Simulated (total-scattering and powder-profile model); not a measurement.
# LiFeSiO₄: one structure, two pair distribution functions

LiFeSiO₄, trigonal, space group R3 (No. 146), with a = 13.935 Å and c = 9.320 Å (computed by DFT). Both functions were computed from this structure, cut at Q = 25 Å⁻¹.

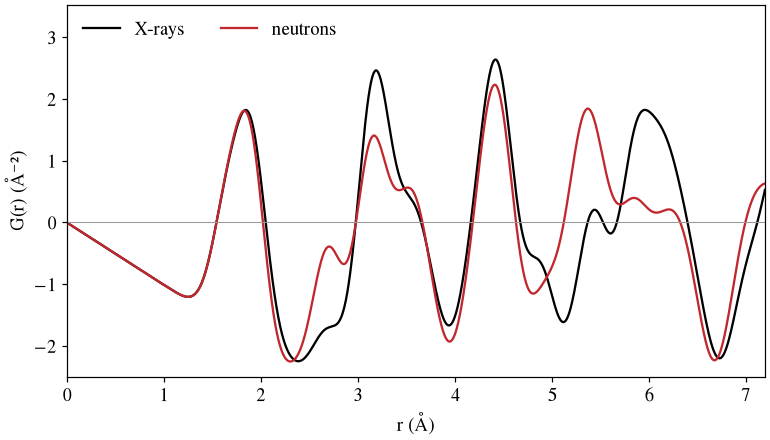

Every pair of atoms contributes at the same distance to both curves, but not with the same weight, since it counts by the product of what both atoms scatter. Fe–Fe pairs, nearest at 4.14 Å, have a weight of 5.89 with X-rays and 3.59 with neutrons (1 would be a pair of average scatterers). X-rays weigh atoms by their electrons (Fe 26, Si 14, O 8 and Li 3), neutrons by nuclear scattering lengths (Fe 9.4 fm, Si 4.1 fm, O 5.8 fm and Li −1.9 fm). The structure is taken as given: this run doesn't tell whether it is the form that the compound takes at room conditions.
